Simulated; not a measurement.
# TlFeSe₂: which moments are parallel?

TlFeSe₂ in the monoclinic space group C2/m. Collinear spins, PBE+U. Red arrows stand for moments up, blue ones for moments down; the arrows' direction in space is only a way to draw them. Other atoms are drawn small. Thin lines mark a cell that repeats in the calculation.

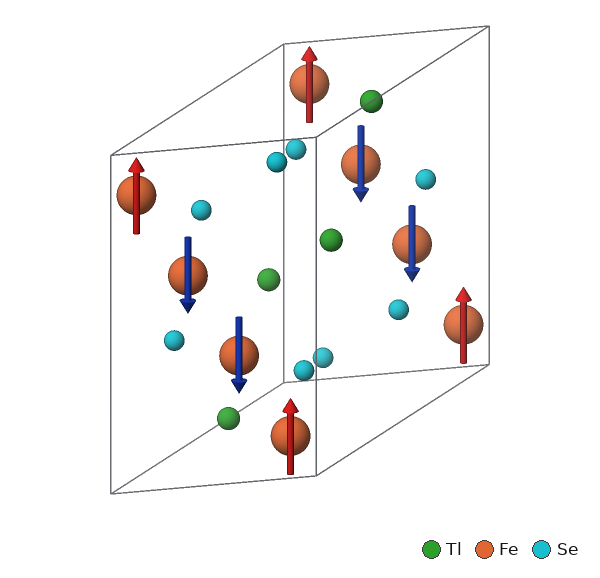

The Fe atoms carry 3.37 μB each, as the program attributes them to the atoms. Weaker moments, up to 0.17 μB on Se, have no arrow. Counted once each, as many moments point up as down, so the order is antiferromagnetic; the picture shows some atoms more than once. Seen from any one Fe atom, of the 2 Fe at 2.74 Å, 1 is parallel and 1 antiparallel; both Fe at 5.49 Å are antiparallel; of the 2 Fe at 5.99 Å, 1 is parallel and 1 antiparallel. Whether this order is the lowest in energy takes runs of other orders to tell.

Measured cost: 2.8 min on 4 threads of Arm Neoverse V2, shared host (SCF, PBE+U, spin-polarised, TlFeSe2, 16 atoms, k-mesh 6×3×6, cutoff 420 eV).
